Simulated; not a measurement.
## Mg2Ge (Fm-3m): optical mode 2 T1u to A2u single part against strain, fitted and tested on a withheld row

The database entry behind the starting cell differs from later determinations by our own check (0.1 to 0.3 % short, probably kX units), so it need not match the best structure at ambient conditions.

System: Mg2Ge (Fm-3m), 2 Mg and 1 Ge in the cell. From the study “Mg2Ge (Fm-3m): modes against uniaxial strain along [001]”.

Method: DFT PBEsol, scalar-relativistic, plane waves, PAW; PAW set soft_1. Settings shared by all rows: cutoff 420 eV, Gaussian occupations, smearing width 0.01 eV. These are harmonic frequencies at zero temperature: anharmonic shifts, linewidths and thermal expansion are left out. The PAW files were made for PBE; the program adapts parts of them to the functional of the run, but their partial waves stay those of PBE, an approximation that was not tested in this session. Only the zone centre was solved, so an instability at another wavevector cannot show here.

Optical modes are counted from below at rest and tracked from member to member by their patterns, and modes that stay within 0.3 cm⁻¹ of each other stand once; the edges not held and the atoms are relaxed in each cell; all runs use 12×12×12 k points and Gaussian smearing of 0.01 eV.

The table, with one value held back:

| strain (%) | optical mode 2 T1u to A2u single part (cm⁻¹) |
| --- | --- |
| -4 | 222.67 |
| -3 | 221.36 |
| -2 | 219.77 |
| -1 | 217.92 |
| 0 | 215.80 |
| 1 | 213.32 |
| 2 | 210.59 |
| 3 | 207.65 |
| 4 | ? |

**Question.** Fit the rows given and predict the optical mode 2 T1u to A2u single part at strain = 4 %.

**Law.** A mode that keeps its pattern shifts smoothly with strain, linearly at first; a cubic holds the slope and its change. In symbols, ω = c0 + c1 x + c2 x² + c3 x³, x in %, with optical mode 2 T1u to A2u single part in cm⁻¹.

**Fit.** Least squares on 8 rows gives c0 = 215.763, c1 = -2.294, c2 = -0.14012 and c3 = 5.5556e-4.

| strain (%) | computed | fit | computed − fit |
| --- | --- | --- | --- |
| -4 | 222.67 | 222.662 | 0.008 |
| -3 | 221.36 | 221.369 | -0.009 |
| -2 | 219.77 | 219.786 | -0.016 |
| -1 | 217.92 | 217.916 | 0.004 |
| 0 | 215.80 | 215.763 | 0.037 |
| 1 | 213.32 | 213.329 | -0.009 |
| 2 | 210.59 | 210.619 | -0.029 |
| 3 | 207.65 | 207.635 | 0.015 |

At zero strain the mode shifts by -2.29 cm⁻¹, or -1.06 %, for each percent of strain.

**Prediction.** At strain = 4 % the law predicts 204.381 cm⁻¹. The computed value is 204.46 cm⁻¹, 0.079 above the prediction (under 0.1 % of it). The row lies beyond the fitted rows, so this is an extrapolation. The miss is 4.1 times the rms residual of the fit, 0.019.

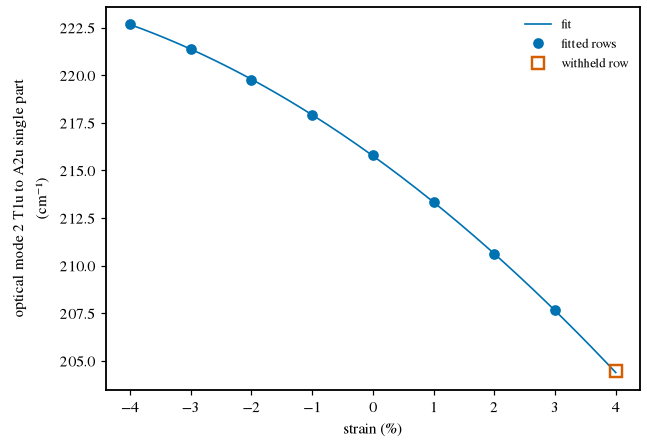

The rows, the fitted law and the withheld row.

Wall times in the study that this comes from, which may hold more runs than are used here (PBEsol, Mg2Ge, 3 atoms, cutoff 420 eV), all on 4 threads of Arm Neoverse V1, shared host:

| run | k-mesh | runs | wall time |
| --- | --- | --- | --- |
| cell relaxation | 10×10×10 | 1 | 4 s |
| cell relaxation | 12×12×12 | 9 | 3.5 to 12 s each |
| DFPT phonons | 12×12×12 | 9 | 16 to 44 s each |

[Hosts, paths, dates, database ids (printed as entryN), source tags and the programs' standing remarks are cut or masked in the printed files.]
